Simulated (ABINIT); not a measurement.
## Run report: SrC2, dielectric calculation (part 1 of 3)

- system: SrC2 (3 atoms in the cell)
- method: Kohn-Sham DFT of a periodic cell, LDA, PseudoDojo NC SR LDA v0.4.1 standard, no spin polarisation (ABINIT 10.8.3)

The structure derives from an entry of the Crystallography Open Database.

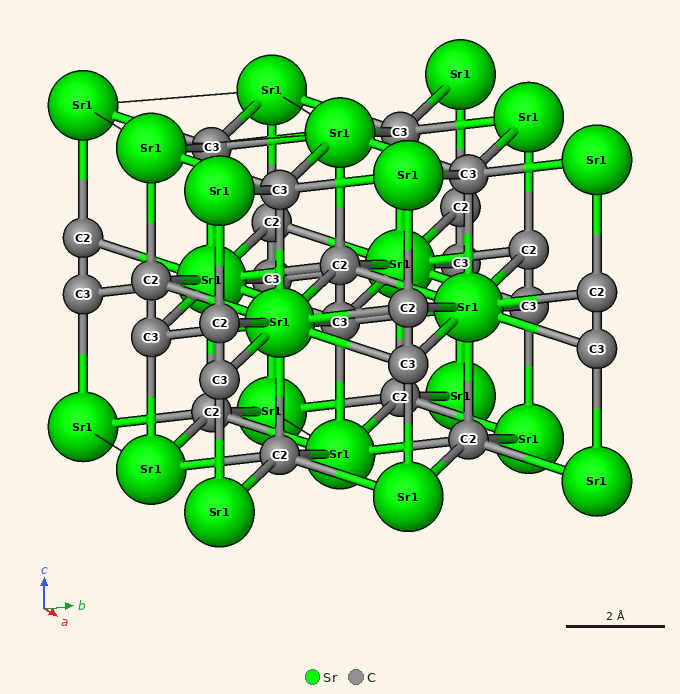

**Figure 1.** The structure (ball-and-stick view of the cell 2 times as large as that of the calculation, set on its symmetry axes, repeated 2 × 2 × 1, seen slightly off an axis; atoms are numbered from 1 in the order of the input). An atom can appear more than once, as a periodic image. Near neighbours in the periodic cell (some may lie outside the picture): Sr has 10 C at 2.79 to 2.97 Å; C has 1 C at 1.19 Å and 5 Sr at 2.79 to 2.97 Å.

### Input file
```
# Datasets
ndtset 3

# Pseudopotentials
pp_dirpath "./"
pseudos "Sr.upf, C.upf"

# Structure
acell 4.4618853913 4.4618853913 4.4618853913 Angstrom
rprim
    -0.4610494936     0.4610494936     0.7581996630
     0.4610494936    -0.4610494936     0.7581996630
     0.4610494936     0.4610494936    -0.7581996630
ntypat 2
znucl 38 6
natom 3
typat 1 2 2
xred
            0.0            0.0            0.0
   0.5880000000   0.5880000000            0.0
   0.4120000000   0.4120000000            0.0

# Plane-wave basis
ecut 31.0

# k points
ngkpt 4 4 4
nshiftk 1
shiftk 0.0 0.0 0.0

# Exchange and correlation
ixc 7

# Bands and occupations
nband 9
occopt 1

# SCF cycle
nstep 80
diemac 6.0

# Output
prteig 0
prtebands 0
prtwf 0
prtden 0
prtpot 0

# Dataset 1: ground state
kptopt1 1
tolvrs1 1.0e-15
prtwf1 1

# Dataset 2: derivatives of the wave functions by k
iscf2 -3
rfelfd2 2
rfdir2 1 1 1
getwfk2 1
kptopt2 2
nqpt2 1
qpt2 0.0 0.0 0.0
tolwfr2 1.0e-18
prtwf2 1

# Dataset 3: response at q = 0 to electric field
rfelfd3 3
rfdir3 1 1 1
getwfk3 1
getddk3 2
kptopt3 2
nqpt3 1
qpt3 0.0 0.0 0.0
tolvrs3 1.0e-8
```

### File mrgddb.in
```
merged_DDB
SrC2
2
runo_DS1_DDB
runo_DS3_DDB
```

### File anaddb.abi
```
ddb_filepath "merged_DDB"
output_file "anaddb.abo"
outdata_prefix "ana"
asr 1
chneut 1
dipdip 1
dieflag 2
enunit 0
```

Run on 1 thread of Arm Neoverse V1, 24 GiB of memory available, shared host.

Launch command:
```bash
abinit run.abi > log 2>&1
mrgddb < mrgddb.in > mrgddb.log 2>&1
anaddb anaddb.abi > anaddb.log 2>&1
```

### What the program printed
```
.Version 10.8.3 of ABINIT
 DATASET    1 : space group I4/m m m (#139); Bravais tI (body-center tetrag.)
================================================================================
 Values of the parameters that define the memory need for DATASET  1.
     intxc =       0    ionmov =       0      iscf =       7    lmnmax =       6
     lnmax =       6     mgfft =      45  mpssoang =       3    mqgrid =    3001
     natom =       3  nloc_mem =       1    nspden =       1   nspinor =       1
    nsppol =       1      nsym =      16    n1xccc =    2501    ntypat =       2
    occopt =       1   xclevel =       1
       mpw =        3216          nfft =       91125          nkpt =          13
================================================================================
================================================================================

 DATASET    2 : space group I4/m m m (#139); Bravais tI (body-center tetrag.)
================================================================================
 Values of the parameters that define the memory need for DATASET  2 (RF).
     intxc =       0      iscf =      -3    lmnmax =       6     lnmax =       6
     mgfft =      45  mpssoang =       3    mqgrid =    3001     natom =       3
  nloc_mem =       1    nspden =       1   nspinor =       1    nsppol =       1
      nsym =      16    n1xccc =    2501    ntypat =       2    occopt =       1
   xclevel =       1
      nfft =       91125          nkpt =          36
================================================================================
================================================================================

 DATASET    3 : space group I4/m m m (#139); Bravais tI (body-center tetrag.)
================================================================================
 Values of the parameters that define the memory need for DATASET  3 (RF).
     intxc =       0      iscf =       7    lmnmax =       6     lnmax =       6
     mgfft =      45  mpssoang =       3    mqgrid =    3001     natom =       3
  nloc_mem =       1    nspden =       1   nspinor =       1    nsppol =       1
      nsym =      16    n1xccc =    2501    ntypat =       2    occopt =       1
   xclevel =       1
      nfft =       91125          nkpt =          36
================================================================================
================================================================================

--------------------------------------------------------------------------------
------------- Echo of variables that govern the present computation ------------
--------------------------------------------------------------------------------
 -outvars: echo values of preprocessed input variables --------
            acell      8.4317413947E+00  8.4317413947E+00  8.4317413947E+00 Bohr
              amu      8.76200000E+01  1.20110000E+01
           diemac      6.00000000E+00
             ecut      3.10000000E+01 Hartree
           getddk1          0
           getddk2          0
           getddk3          2
           getwfk1          0
           getwfk2          1
           getwfk3          1
             iscf1          7
             iscf2         -3
             iscf3          7
              ixc           7
           jdtset        1    2    3
           kptopt1          1
           kptopt2          2
           kptopt3          2
         kptrlatt        4    0    0      0    4    0      0    0    4
          kptrlen      3.10996008E+01
            natom           3
            nband1          9
            nband2          9
            nband3          9
           ndtset           3
            ngfft          45      45      45
             nkpt1         13
             nkpt2         36
             nkpt3         36
             nqpt1          0
             nqpt2          1
             nqpt3          1
            nstep          80
             nsym          16
           ntypat           2
        optdriver1          0
        optdriver2          1
        optdriver3          1
           prtden           0
        prtebands           0
           prteig           0
            prtwf1          1
            prtwf2          1
            prtwf3          0
           rfelfd1          0
           rfelfd2          2
           rfelfd3          3
            rprim     -4.6104949360E-01  4.6104949360E-01  7.5819966300E-01
                       4.6104949360E-01 -4.6104949360E-01  7.5819966300E-01
                       4.6104949360E-01  4.6104949360E-01 -7.5819966300E-01
          spgroup         139
           tolvrs1     1.00000000E-15
           tolvrs2     0.00000000E+00
           tolvrs3     1.00000000E-08
           tolwfr1     0.00000000E+00
           tolwfr2     1.00000000E-18
           tolwfr3     0.00000000E+00
            typat      1  2  2
           xangst      0.0000000000E+00  0.0000000000E+00  0.0000000000E+00
                      -1.3912958424E-17 -1.1878456553E-17  3.9784080000E+00
                      -1.1324696783E-17 -6.7468388813E-18  2.7875920000E+00
            xcart      0.0000000000E+00  0.0000000000E+00  0.0000000000E+00
                      -2.6291681023E-17 -2.2447029684E-17  7.5181015372E+00
                      -2.1400575379E-17 -1.2749677701E-17  5.2677854308E+00
             xred      0.0000000000E+00  0.0000000000E+00  0.0000000000E+00
                       5.8800000000E-01  5.8800000000E-01 -6.2687249289E-18
                       4.1200000000E-01  4.1200000000E-01 -4.3923718890E-18
            znucl       38.00000    6.00000

================================================================================

 chkinp: Checking input parameters for consistency, jdtset=   1.

 chkinp: Checking input parameters for consistency, jdtset=   2.

 chkinp: Checking input parameters for consistency, jdtset=   3.

================================================================================
== DATASET  1 ==================================================================

--- !DatasetInfo
iteration_state: {dtset: 1, }
dimensions: {natom: 3, nkpt: 13, mband: 9, nsppol: 1, nspinor: 1, nspden: 1, mpw: 3216, }
cutoff_energies: {ecut:  31.0, pawecutdg:  -1.0, }
electrons: {nelect:   1.80000000E+01, charge:   0.00000000E+00, occopt:   1.00000000E+00, tsmear:   1.00000000E-02, }
meta: {optdriver: 0, ionmov: 0, optcell: 0, iscf: 7, paral_kgb: 0, }
...

 Exchange-correlation functional for the present dataset will be:
  LDA: Perdew-Wang 92 LSD fit to Ceperley-Alder data - ixc=7
  J.P.Perdew and Y.Wang, PRB 45, 13244 (1992)

 Real(R)+Recip(G) space primitive vectors, cartesian coordinates (Bohr,Bohr^-1):
 R(1)= -3.8874501  3.8874501  6.3929435  G(1)=  0.0000000  0.1286190  0.0782112
 R(2)=  3.8874501 -3.8874501  6.3929435  G(2)=  0.1286190  0.0000000  0.0782112
 R(3)=  3.8874501  3.8874501 -6.3929435  G(3)=  0.1286190  0.1286190  0.0000000
 Unit cell volume ucvol=  3.8644751E+02 bohr^3
 Angles (23,13,12)=  1.25090300E+02  1.25090300E+02  8.13885196E+01 degrees

 getcut: wavevector=  0.0000  0.0000  0.0000  ngfft=  45  45  45
         ecut(hartree)=     31.000   => boxcut(ratio)=   2.08314

--- Pseudopotential description ------------------------------------------------
- pspini: atom type   1  psp file is ./Sr.upf
  38.00000  10.00000  180309                  znucl, zion, pspdat
12 -1012 2 -1 1812                            pspcod,pspxc,lmax,lloc,mmax
     nproj     2     2     2

- pspini: atom type   2  psp file is ./C.upf
   6.00000   4.00000  180309                  znucl, zion, pspdat
12 -1012 1 -1 1234                            pspcod,pspxc,lmax,lloc,mmax
     nproj     2     2     0

   3.76609279E+02                                ecore*ucvol(ha*bohr**3)
--------------------------------------------------------------------------------

================================================================================

--- !BeginCycle
iteration_state: {dtset: 1, }
solver: {iscf: 7, nstep: 80, nline: 4, wfoptalg: 0, }
tolerances: {tolvrs: 1.00E-15, }
...

     iter   Etot(hartree)      deltaE(h)  residm     vres2
 ETOT  1  -46.117376093734    -4.612E+01 1.108E-01 1.354E+03
 ETOT  2  -46.233616864025    -1.162E-01 3.411E-04 5.109E+02
 ETOT  3  -46.309206731173    -7.559E-02 1.708E-03 7.617E+00
 ETOT  4  -46.310197180756    -9.904E-04 1.550E-05 1.194E-01
 ETOT  5  -46.310210179631    -1.300E-05 6.571E-07 1.765E-03
 ETOT  6  -46.310210351782    -1.722E-07 8.910E-09 2.314E-05
 ETOT  7  -46.310210353653    -1.871E-09 5.465E-10 2.354E-06
 ETOT  8  -46.310210353916    -2.633E-10 8.115E-12 9.559E-08
 ETOT  9  -46.310210353929    -1.283E-11 5.309E-13 1.526E-09
 ETOT 10  -46.310210353929    -7.319E-13 8.203E-15 9.056E-11
 ETOT 11  -46.310210353930    -2.913E-13 6.653E-16 8.042E-13
 ETOT 12  -46.310210353927     2.565E-12 2.796E-17 8.627E-15
 ETOT 13  -46.310210353928    -5.826E-13 1.579E-18 7.572E-16

 At SCF step   13       vres2   =  7.57E-16 < tolvrs=  1.00E-15 =>converged.

 Cartesian components of stress tensor (hartree/bohr^3)
  sigma(1 1)=  1.77476272E-04  sigma(3 2)=  0.00000000E+00
  sigma(2 2)=  1.77476272E-04  sigma(3 1)=  0.00000000E+00
  sigma(3 3)= -4.98817871E-04  sigma(2 1)=  0.00000000E+00

--- !ResultsGS
iteration_state: {dtset: 1, }
comment   : Summary of ground state results
lattice_vectors:
- [ -3.8874501,   3.8874501,   6.3929435, ]
- [  3.8874501,  -3.8874501,   6.3929435, ]
- [  3.8874501,   3.8874501,  -6.3929435, ]
lattice_lengths: [   8.43174,    8.43174,    8.43174, ]
lattice_angles: [125.090, 125.090,  81.389, ] # degrees, (23, 13, 12)
lattice_volume:   3.8644751E+02
convergence: {deltae: -5.826E-13, res2:  7.572E-16, residm:  1.579E-18, diffor: null, }
etotal    :  -4.63102104E+01
entropy   :   0.00000000E+00
fermie    :   1.07935329E-01
cartesian_stress_tensor: # hartree/bohr^3
- [  1.77476272E-04,   0.00000000E+00,   0.00000000E+00, ]
- [  0.00000000E+00,   1.77476272E-04,   0.00000000E+00, ]
- [  0.00000000E+00,   0.00000000E+00,  -4.98817871E-04, ]
pressure_GPa:   1.4109E+00
xred      :
- [  0.0000E+00,   0.0000E+00,   0.0000E+00, Sr]
- [  5.8800E-01,   5.8800E-01,  -6.2687E-18,  C]
- [  4.1200E-01,   4.1200E-01,  -4.3924E-18,  C]
cartesian_forces: # hartree/bohr
- [  4.75985970E-18,   4.75985970E-18,  -0.00000000E+00, ]
- [ -5.98210772E-18,   7.89568009E-18,   1.22484108E-01, ]
- [  1.22224802E-18,  -1.26555398E-17,  -1.22484108E-01, ]
force_length_stats: {min:   6.73145815E-18, max:   1.22484108E-01, mean:   8.16560721E-02, }
...

 Integrated electronic density in atomic spheres:
 ------------------------------------------------
 Atom  Sphere_radius  Integrated_density
    1        2.00000          6.73153591
    2        2.00000          4.36915004
    3        2.00000          4.36915004
================================================================================

 ----iterations are completed or convergence reached----

 Mean square residual over all n,k,spin=   26.813E-21; max=  15.791E-19
 reduced coordinates (array xred) for    3 atoms
       0.000000000000      0.000000000000      0.000000000000
       0.588000000000      0.588000000000     -0.000000000000
       0.412000000000      0.412000000000     -0.000000000000
 rms dE/dt=  6.3934E-01; max dE/dt=  7.8303E-01; dE/dt below (all hartree)
    1       0.000000000000      0.000000000000      0.000000000000
    2      -0.783033981149     -0.783033981149      0.783033981149
    3       0.783033981149      0.783033981149     -0.783033981149

 cartesian coordinates (angstrom) at end:
    1      0.00000000000000     0.00000000000000     0.00000000000000
    2     -0.00000000000000    -0.00000000000000     3.97840800003326
    3     -0.00000000000000    -0.00000000000000     2.78759200002330

 cartesian forces (hartree/bohr) at end:
    1      0.00000000000000     0.00000000000000    -0.00000000000000
    2     -0.00000000000000     0.00000000000000     0.12248410815908
    3      0.00000000000000    -0.00000000000000    -0.12248410815908
 frms,max,avg= 5.7739562E-02 1.2248411E-01   0.000E+00  0.000E+00  0.000E+00 h/b

 cartesian forces (eV/Angstrom) at end:
    1      0.00000000000000     0.00000000000000    -0.00000000000000
    2     -0.00000000000000     0.00000000000000     6.29838607880493
    3      0.00000000000000    -0.00000000000000    -6.29838607880493
 frms,max,avg= 2.9690877E+00 6.2983861E+00   0.000E+00  0.000E+00  0.000E+00 e/A
 length scales=  8.431741394746  8.431741394746  8.431741394746 bohr
              =  4.461885391300  4.461885391300  4.461885391300 angstroms
 Fermi (or HOMO) energy (hartree) =   0.10794   Average Vxc (hartree)=  -0.34911
 Eigenvalues (hartree) for nkpt=  13  k points:
 kpt#   1, nband=  9, wtk=  0.01563, kpt=  0.0000  0.0000  0.0000 (reduced coord)
  -1.10734   -0.44617   -0.44617   -0.44187   -0.35184    0.02846    0.03990    0.06832
   0.06832
 prteigrs : prtvol=0 or 1, do not print more k-points.

--- !EnergyTerms
iteration_state     : {dtset: 1, }
comment             : Components of total free energy in Hartree
kinetic             :  1.73137141188105E+01
hartree             :  8.20879864237920E+00
xc                  : -1.25349258547929E+01
Ewald energy        : -3.20746023243998E+01
psp_core            :  9.74541874586167E-01
local_psp           : -3.28982362972000E+01
non_local_psp       :  4.70049948668902E+00
total_energy        : -4.63102103539278E+01
total_energy_eV     : -1.26016502107336E+03
band_energy         : -5.24539001160958E+00
...

 Cartesian components of stress tensor (hartree/bohr^3)
  sigma(1 1)=  1.77476272E-04  sigma(3 2)=  0.00000000E+00
  sigma(2 2)=  1.77476272E-04  sigma(3 1)=  0.00000000E+00
  sigma(3 3)= -4.98817871E-04  sigma(2 1)=  0.00000000E+00

-Cartesian components of stress tensor (GPa)         [Pressure=  1.4109E+00 GPa]
- sigma(1 1)=  5.22153221E+00  sigma(3 2)=  0.00000000E+00
- sigma(2 2)=  5.22153221E+00  sigma(3 1)=  0.00000000E+00
- sigma(3 3)= -1.46757284E+01  sigma(2 1)=  0.00000000E+00

================================================================================
== DATASET  2 ==================================================================

--- !DatasetInfo
iteration_state: {dtset: 2, }
dimensions: {natom: 3, nkpt: 36, mband: 9, nsppol: 1, nspinor: 1, nspden: 1, mpw: 3216, }
cutoff_energies: {ecut:  31.0, pawecutdg:  -1.0, }
electrons: {nelect:   1.80000000E+01, charge:   0.00000000E+00, occopt:   1.00000000E+00, tsmear:   1.00000000E-02, }
meta: {optdriver: 1, rfelfd: 2, }
...

 mkfilename : getwfk/=0, take file _WFK from output of DATASET   1.

 Exchange-correlation functional for the present dataset will be:
  LDA: Perdew-Wang 92 LSD fit to Ceperley-Alder data - ixc=7
  J.P.Perdew and Y.Wang, PRB 45, 13244 (1992)

 Real(R)+Recip(G) space primitive vectors, cartesian coordinates (Bohr,Bohr^-1):
 R(1)= -3.8874501  3.8874501  6.3929435  G(1)=  0.0000000  0.1286190  0.0782112
 R(2)=  3.8874501 -3.8874501  6.3929435  G(2)=  0.1286190  0.0000000  0.0782112
 R(3)=  3.8874501  3.8874501 -6.3929435  G(3)=  0.1286190  0.1286190  0.0000000
 Unit cell volume ucvol=  3.8644751E+02 bohr^3
 Angles (23,13,12)=  1.25090300E+02  1.25090300E+02  8.13885196E+01 degrees
 setup1 : take into account q-point for computing boxcut.

 getcut: wavevector=  0.0000  0.0000  0.0000  ngfft=  45  45  45
         ecut(hartree)=     31.000   => boxcut(ratio)=   2.08314
--------------------------------------------------------------------------------
```
